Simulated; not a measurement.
# Pd on the Be site in Be₂C: how the atoms around it move

Pd on the Be site in Be₂C, a crystal with space group Fm3̄m: charge state +1, in a supercell of 81 atoms whose total spin moment was set to 1 μB. The atoms were relaxed with PBE.

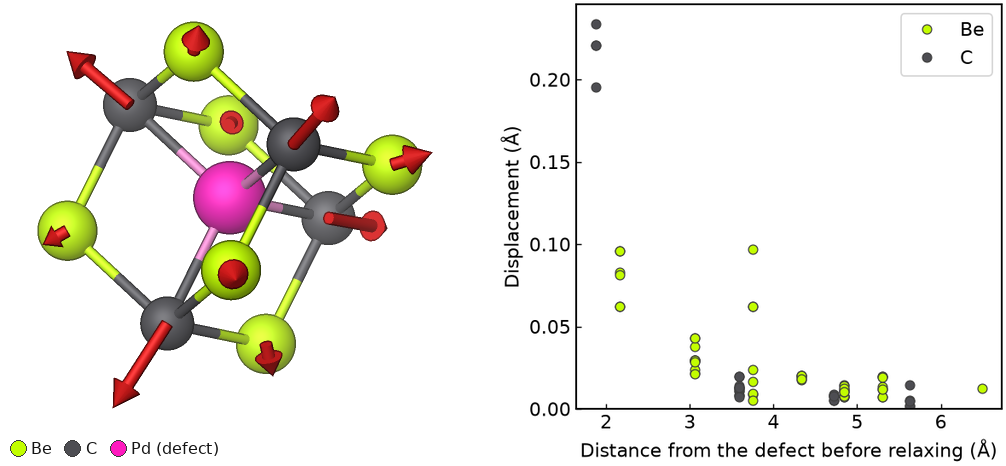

Left: the surroundings of the defect before relaxing, with arrows 6 times as long as the displacements. Right: how far each other atom moves.

The nearest neighbours of the Pd atom are four C. Their distance from it grows from 1.87 to 2.09 Å on average. Two Be from farther out come as near as that, 2.22–2.23 Å away. The largest displacement of another atom is 0.23 Å; beyond 4.6 Å, half the shortest distance between a defect and its periodic image, no atom moves by more than 0.03 Å.

Measured cost: 7.2 min on 2 threads of Arm Neoverse N1, shared host (relaxation of atoms, PBE, spin-polarised, Be53PdC27, 81 atoms, charge +1, k-mesh 1×1×1, cutoff 420 eV).
